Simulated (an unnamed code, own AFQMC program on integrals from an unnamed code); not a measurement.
# PdGe (singlet): AFQMC on the coupled-cluster ladder, def2-TZVPP, part 2 of 2

unnamed code, Gaussian basis, and an in-house AFQMC program on its integrals; all values are calculated; def2-TZVPP, frozen cores.

## 12. Phaseless AFQMC, single-determinant trial on RHF

It reads the integrals that the CCSD(T) run on this determinant wrote.

Run with:

```
$ afqmc ham --method phaseless --trial hf --walkers 3400 --populations 20 --least-time 40 --time-step 0.005 --steps-per-block 20 --equilibration-blocks 160 --max-blocks 4000 --target-error 0.0011 --factor-cut 1e-05 --seed 133 --taylor-order 6
```

Standard output:

```text
orbitals 86  electrons 7 7  factors 680 of 731
reference energy -2202.35171370 Eh
CCSD correlation -0.46909327 Eh in 16 cycles, weight of the determinant in the CISD state 0.7803
energy of the start -2202.351714 Eh
 block  time / (1/Eh)  mean weight  energy / Eh
     1     0.100  1.0037  -2202.508594
     2     0.200  1.0040  -2202.602671
     3     0.300  1.0031  -2202.658641
     4     0.400  1.0030  -2202.692885
     5     0.500  1.0027  -2202.719128
     6     0.600  1.0022  -2202.738795
     7     0.700  1.0020  -2202.756233
     8     0.800  1.0011  -2202.771324
     9     0.900  1.0003  -2202.782641
    10     1.000  1.0011  -2202.788304
    17     1.700  1.0000  -2202.817170
    25     2.500  1.0003  -2202.824097
    33     3.300  1.0001  -2202.834737
    41     4.100  1.0000  -2202.842710
    49     4.900  1.0005  -2202.843812
    57     5.700  1.0005  -2202.859510
    65     6.500  1.0002  -2202.856496
    73     7.300  1.0000  -2202.859691
    81     8.100  1.0001  -2202.845306
    89     8.900  0.9998  -2202.860169
    97     9.700  1.0003  -2202.864007
   105    10.500  0.9994  -2202.861715
   113    11.300  1.0004  -2202.857734
   121    12.100  0.9998  -2202.867341
   129    12.900  0.9997  -2202.864485
   137    13.700  0.9997  -2202.850423
   145    14.500  0.9997  -2202.868464
   153    15.300  1.0006  -2202.852012
   161    16.100  1.0005  -2202.855549
   169    16.900  1.0005  -2202.855519
   177    17.700  1.0002  -2202.859559
   185    18.500  0.9996  -2202.849360
   193    19.300  1.0005  -2202.847495
   201    20.100  0.9996  -2202.837097
   209    20.900  1.0011  -2202.867113
   217    21.700  1.0001  -2202.849620
   225    22.500  1.0007  -2202.861398
   233    23.300  0.9999  -2202.875573
   241    24.100  0.9994  -2202.856763
   249    24.900  1.0004  -2202.855146
   257    25.700  0.9999  -2202.853642
   265    26.500  0.9998  -2202.841776
   273    27.300  0.9995  -2202.862707
   281    28.100  1.0005  -2202.868727
   289    28.900  1.0000  -2202.877692
   297    29.700  0.9997  -2202.860633
   305    30.500  1.0001  -2202.851498
   313    31.300  0.9989  -2202.863081
   321    32.100  0.9993  -2202.862492
   329    32.900  1.0003  -2202.870178
   337    33.700  1.0008  -2202.871581
   345    34.500  1.0010  -2202.860008
   353    35.300  1.0000  -2202.860091
error from the spread of 20 populations
energy -2202.858367 +/- 0.001555 Eh
```

Energy -59942.8299 ± 0.0423 eV. Caveats: constraint bias not in the error.

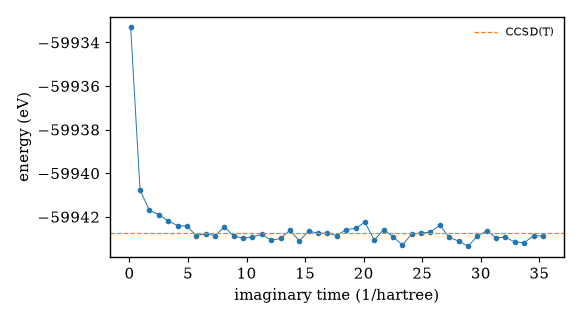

Block energies along the walk.

## 13. UHF

File in.yaml:

```yaml
crystal:
  periodic: [false, false, false]
  atoms:
    - {symbol: Pd, position_ang: [0.000000, 0.000000, 0.000000]}
    - {symbol: Ge, position_ang: [0.000000, 0.000000, 2.190000]}
basis:
  gaussian: {orbitals: def2-TZVPP}
magnetization: {spin_polarized: true, initial_magnetization: 0}
hamiltonian: {xc: hf}
output: {orbitals: {seedname: orbitals}}
```

Run with:

```
$ dft run in.yaml --threads 1 --pin off --events-out ev --progress --plain --max-ram 24576MiB --backend cuda --devices 0, --max-vram 18GiB
```

Standard output, cut to the lines that bear on the results:

```text
Functional definition: HF
  name "HF"
  cite "Fock, Z. Phys. 61, 126 (1930) doi:10.1007/BF01340294"
  parent pbe
[...]
937 factors; their error is unknown
[...]
mean field -59929.51481034 eV, -2202.3690475959 hartree, gradient 1.0e-5 eV, S^2 0.954703; 24 other end points of the search recorded, 0 dependent functions left out
reference -59929.51481034 eV, -2202.3690475959 hartree; 25, 25 occupied and 79, 79 virtual orbitals, 937 factors
Total energy: -59929.51481034 eV, -2202.3690475959 hartree
```

It took 10 s on 1 × NVIDIA H100 80GB HBM3 with 1 thread of AMD EPYC 7R13 (Zen 3), shared host; peak host memory 1.6 GiB.

From the report: ⟨S²⟩ of the determinant 0.955 (pure singlet: 0.00). The determinant is far from a pure spin state, so its energy mixes those of several spin states (harmless only where they are near-degenerate, as at dissociation).

## 14. CCSD(T) on UHF

Changes to in.yaml since step 13:

```diff
@@ -8,3 +8,2 @@
 magnetization: {spin_polarized: true, initial_magnetization: 0}
-hamiltonian: {xc: hf}
-output: {orbitals: {seedname: orbitals}}
+correlation: {method: ccsd_t, electrons: outside_noble_gas, hamiltonian_folder: ham}
```

Same command.

Standard output, cut to the lines that bear on the results:

```text
Functional definition: HF
  name "HF"
  cite "Fock, Z. Phys. 61, 126 (1930) doi:10.1007/BF01340294"
  parent pbe
[...]
731 factors; integrals over basis functions are off by at most 1.1e-3 eV
[...]
mean field -59929.51568875 eV, -2202.3690798767 hartree, gradient 5.9e-6 eV, S^2 0.954700; 39 other end points of the search recorded, 0 dependent functions left out
determinant -59929.51568875 eV, -2202.3690798767 hartree, with singles and doubles -59941.74772151 eV, -2202.8185987895 hartree
determinant -59929.42413694 eV, -2202.3657154100 hartree, with singles and doubles -59941.37967293 eV, -2202.8050732536 hartree
determinant -59929.05182290 eV, -2202.3520331212 hartree, with singles and doubles -59941.67110401 eV, -2202.8157831483 hartree
determinant -59929.04640526 eV, -2202.3518340268 hartree, with singles and doubles -59941.66600359 eV, -2202.8155957113 hartree
[...]
determinant -59929.05182290 eV, -2202.3520331212 hartree, with singles and doubles -59941.75900110 eV, -2202.8190133070 hartree
determinant -59929.04640526 eV, -2202.3518340268 hartree, with singles and doubles -59941.76523075 eV, -2202.8192422425 hartree
determinant -59929.04313111 eV, -2202.3517137040 hartree, with singles and doubles -59941.87256587 eV, -2202.8231867352 hartree
18 core orbitals not correlated: weight in the atoms' cores, before any rotation towards them, 1.000 or more for the frozen orbitals, at most 0.000 for the correlated occupied ones
reference -59929.51568875 eV, -2202.3690798767 hartree; 7, 7 occupied and 79, 79 virtual orbitals, 731 factors
second order -12.86893010 eV of doubles, -0.00000000 eV of singles
cycle   1  -12.27362596 eV  change   -5.0e-7 eV  update   5.4e-6
perturbative correction -0.87689315 eV, -0.0322252288 hartree
WARN: the results are in doubt because among natural orbitals full CI differs from the method by -0.080 eV
Total energy: -59942.66620785 eV, -2202.8523525401 hartree
In doubt: among natural orbitals full CI differs from the method by -0.080 eV
```

Wall time 79 s (1 × NVIDIA H100 80GB HBM3 with 1 thread of AMD EPYC 7R13 (Zen 3), shared host); peak host memory 1.6 GiB.

From the report: ⟨S²⟩ of the determinant 0.955 (pure singlet: 0.00); correlation -13.1505 eV; T1 0.119; largest double amplitude 0.06. The determinant is far from a pure spin state, so its energy mixes those of several spin states (harmless only where they are near-degenerate, as at dissociation). Mind the lines of doubt at the end of the log.

This run also writes the integrals to the folder ham.

## 15. CCSDT(Q) on UHF

Changes to in.yaml since step 14:

```diff
@@ -8,2 +8,2 @@
 magnetization: {spin_polarized: true, initial_magnetization: 0}
-correlation: {method: ccsd_t, electrons: outside_noble_gas, hamiltonian_folder: ham}
+correlation: {method: ccsdt_q, electrons: outside_noble_gas}
```

Same command.

Standard output, cut to the lines that bear on the results:

```text
Functional definition: HF
  name "HF"
  cite "Fock, Z. Phys. 61, 126 (1930) doi:10.1007/BF01340294"
  parent pbe
[...]
1234 factors; integrals over basis functions are off by at most 1.5e-7 eV
[...]
mean field -59929.51575753 eV, -2202.3690824046 hartree, gradient 7.2e-6 eV, S^2 0.954704; 42 other end points of the search recorded, 0 dependent functions left out
determinant -59929.51575753 eV, -2202.3690824046 hartree, with singles and doubles -59941.75078420 eV, -2202.8187113413 hartree
determinant -59929.42420753 eV, -2202.3657180042 hartree, with singles and doubles -59941.38135603 eV, -2202.8051351065 hartree
determinant -59929.05188338 eV, -2202.3520353439 hartree, with singles and doubles -59941.68313415 eV, -2202.8162252479 hartree
determinant -59929.04646585 eV, -2202.3518362531 hartree, with singles and doubles -59941.67343383 eV, -2202.8158687679 hartree
[...]
determinant -59929.04646585 eV, -2202.3518362531 hartree, with singles and doubles -59941.76528785 eV, -2202.8192443407 hartree
determinant -59929.04319044 eV, -2202.3517158841 hartree, with singles and doubles -59941.87386639 eV, -2202.8232345286 hartree
determinant -59927.75713146 eV, -2202.3044540886 hartree, with singles and doubles -59939.81562137 eV, -2202.7475954189 hartree
18 core orbitals not correlated: weight in the atoms' cores, before any rotation towards them, 1.000 or more for the frozen orbitals, at most 0.000 for the correlated occupied ones
reference -59929.51575753 eV, -2202.3690824046 hartree; 7, 7 occupied and 79, 79 virtual orbitals, 1234 factors
second order -12.86893376 eV of doubles, -0.00000000 eV of singles
cycle   1  -11.33773585 eV  change     1.5e0 eV  update   2.0e-1
[...]
cycle  51  -13.14781951 eV  change   -3.8e-7 eV  update   2.3e-7
perturbative correction -0.14948276 eV, -0.0054933899 hartree
Total energy: -59942.81305980 eV, -2202.8577492497 hartree
```

Wall time 2.5 min (1 × NVIDIA H100 80GB HBM3 with 1 thread of AMD EPYC 7R13 (Zen 3), shared host); peak host memory 1.6 GiB.

From the report: ⟨S²⟩ of the determinant 0.955 (pure singlet: 0.00); correlation -13.2973 eV; T1 0.159; largest double amplitude 0.10. The determinant is far from a pure spin state, so its energy mixes those of several spin states (harmless only where they are near-degenerate, as at dissociation).

## 16. Phaseless AFQMC, single-determinant trial on UHF

It reads the integrals that the CCSD(T) run on this determinant wrote.

Run with:

```
$ afqmc ham --method phaseless --trial hf --walkers 3400 --populations 20 --least-time 40 --time-step 0.005 --steps-per-block 20 --equilibration-blocks 160 --max-blocks 4000 --target-error 0.0011 --factor-cut 1e-05 --start spin_pure --seed 133 --taylor-order 6
```

Standard output:

```text
orbitals 86  electrons 7 7  factors 680 of 731
reference energy -2202.36907988 Eh
CCSD correlation -0.45104758 Eh in 22 cycles, weight of the determinant in the CISD state 0.5890
energy of the start -2202.367428 Eh
 block  time / (1/Eh)  mean weight  energy / Eh
     1     0.100  1.0034  -2202.523448
     2     0.200  1.0037  -2202.613657
     3     0.300  1.0030  -2202.667334
     4     0.400  1.0029  -2202.701643
     5     0.500  1.0024  -2202.732370
     6     0.600  1.0017  -2202.748750
     7     0.700  1.0015  -2202.759830
     8     0.800  1.0011  -2202.769569
     9     0.900  1.0000  -2202.777668
    10     1.000  1.0008  -2202.780953
    19     1.900  0.9999  -2202.825820
    28     2.800  0.9997  -2202.842862
    37     3.700  0.9998  -2202.832878
    46     4.600  0.9996  -2202.848251
    55     5.500  0.9999  -2202.854541
    64     6.400  1.0000  -2202.841558
    73     7.300  1.0006  -2202.854344
    82     8.200  0.9992  -2202.858265
    91     9.100  1.0003  -2202.854081
   100    10.000  0.9999  -2202.850526
   109    10.900  0.9998  -2202.847779
   118    11.800  1.0001  -2202.856471
   127    12.700  1.0007  -2202.861810
   136    13.600  0.9995  -2202.842643
   145    14.500  0.9999  -2202.863380
   154    15.400  0.9999  -2202.854403
   163    16.300  0.9999  -2202.847482
   172    17.200  1.0004  -2202.848358
   181    18.100  1.0012  -2202.853773
   190    19.000  0.9998  -2202.855863
   199    19.900  0.9994  -2202.849393
   208    20.800  0.9994  -2202.840483
   217    21.700  1.0004  -2202.841298
   226    22.600  1.0001  -2202.850314
   235    23.500  1.0002  -2202.850668
   244    24.400  1.0011  -2202.859271
   253    25.300  1.0000  -2202.865797
   262    26.200  1.0004  -2202.855256
   271    27.100  1.0001  -2202.846263
   280    28.000  0.9997  -2202.846316
   289    28.900  1.0004  -2202.858402
   298    29.800  1.0001  -2202.844647
   307    30.700  1.0000  -2202.851823
   316    31.600  1.0010  -2202.857470
   325    32.500  1.0001  -2202.845576
   334    33.400  1.0004  -2202.853444
   343    34.300  0.9993  -2202.844648
   352    35.200  0.9995  -2202.840984
   361    36.100  1.0001  -2202.849510
   370    37.000  0.9998  -2202.838476
   379    37.900  0.9998  -2202.852315
error from the spread of 20 populations
energy -2202.848423 +/- 0.001358 Eh
```

Hardware: 1 × NVIDIA H100 80GB HBM3 with 2 threads of AMD EPYC 7R13 (Zen 3), shared host.

Energy -59942.5593 ± 0.0370 eV. Caveats: constraint bias not in the error; large difference.

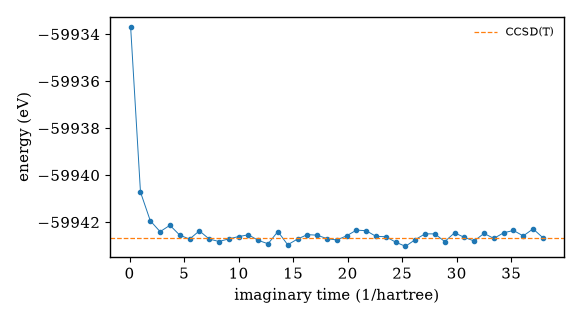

Block energies along the walk.

## 17. All levels side by side

On the RHF determinant, counted from CCSDT(Q) (a yardstick, not exact):

| level | energy (eV) | from CCSDT(Q) (meV) | statistical error (meV) |
| --- | --- | --- | --- |
| HF | -59929.0431 | +13725.4 |  |
| MP2 | -59942.8833 | -114.8 |  |
| CCSD | -59941.8078 | +960.7 |  |
| CCSD(T) | -59942.7422 | +26.3 |  |
| CCSDT(Q) | -59942.7685 | 0.0 |  |
| Phaseless AFQMC, CISD trial, step 0.005, 3400 walkers | -59942.6761 | +92.4 | 12.3 |
| Phaseless AFQMC, single-determinant trial, step 0.005, 3400 walkers | -59942.8299 | -61.3 | 42.3 |

On the UHF determinant, counted from CCSDT(Q) (a yardstick, not exact):

| level | energy (eV) | from CCSDT(Q) (meV) | statistical error (meV) |
| --- | --- | --- | --- |
| HF | -59929.5157 | +13297.4 |  |
| MP2 | -59942.3846 | +428.4 |  |
| CCSD | -59941.7893 | +1023.7 |  |
| CCSD(T) | -59942.6662 | +146.9 |  |
| CCSDT(Q) | -59942.8131 | 0.0 |  |
| Phaseless AFQMC, single-determinant trial, step 0.005, 3400 walkers | -59942.5593 | +253.8 | 37.0 |

The functionals' totals stand on their own zeros and serve differences with other points: PBE -59990.536 eV; r2SCAN -59999.050 eV; PBE0 -59990.543 eV; B3LYP -60000.677 eV; wB97M-V -59992.611 eV; B2PLYP -59982.103 eV.

## 18. Results

The summary covers parts 1 to 2.

```
                                                      quantity              value
                                  CCSD(T) on RHF from CCSDT(Q)          +26.3 meV
              Phaseless AFQMC, CISD trial on RHF from CCSDT(Q)   +92.4 ± 12.3 meV
Phaseless AFQMC, single-determinant trial on RHF from CCSDT(Q)   -61.3 ± 42.3 meV
                                  CCSD(T) on UHF from CCSDT(Q)         +146.9 meV
Phaseless AFQMC, single-determinant trial on UHF from CCSDT(Q)  +253.8 ± 37.0 meV
```

What this shows: On RHF the phaseless walk with the CISD trial lies +92.4 meV from CCSDT(Q), 7 times its error bar. Error bars are statistical and leave out the constraint, the time step and what remains of the start. Pd carries a core potential, and spin-orbit coupling is left out.
